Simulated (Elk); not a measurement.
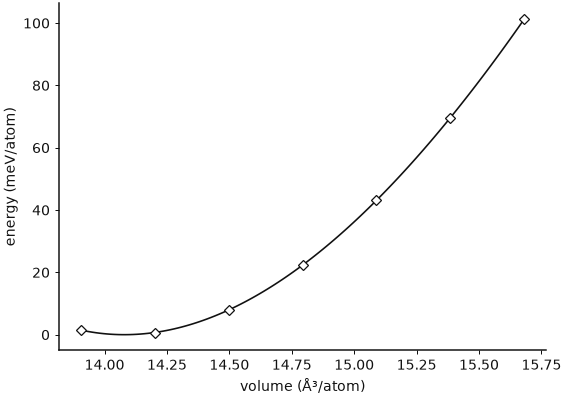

The plot gives the computed energy against volume.

Computed with Elk 11.2.3 (patched build): all-electron LAPW DFT, no spin polarisation; energies at scaled volumes of the given cell, shape and fractions fixed, counted from the fit's minimum, third-order Birch-Murnaghan fit. Level: LDA.

Q: For which of these solids was it computed?
A. HfN, F-43m (No. 216)
B. As, R-3m (No. 166)
C. AlSn, P-6m2 (No. 187)

A: A, HfN: energy from 1 meV/atom to 101 meV/atom, V0 14.08 Å³/atom, B0 216 GPa. The others give: AlSn, energy from 0.05 meV/atom to 53.61 meV/atom, V0 23.8 Å³/atom, B0 60 GPa; As, energy from 0.05 meV/atom to 28.74 meV/atom, V0 21.16 Å³/atom, B0 80.6 GPa.

For AlSn, limits of the calculation: the fit and the printed pressures don't fully agree, or the minimum lies near the end of the range; shape and atomic fractions are frozen while scaling, which makes layered, chain and framework solids too stiff.

For As, limits of the calculation: shape and atomic fractions are frozen while scaling, which makes layered, chain and framework solids too stiff.

Cost: 3 timed runs behind this (LDA equation of state; inputs of 2 atoms) needed 20 to 31 min of wall time each, on 2 threads of Arm Neoverse V1. Launch command: `OMP_NUM_THREADS=2 elk`. The hosts were shared, so the times are rough.
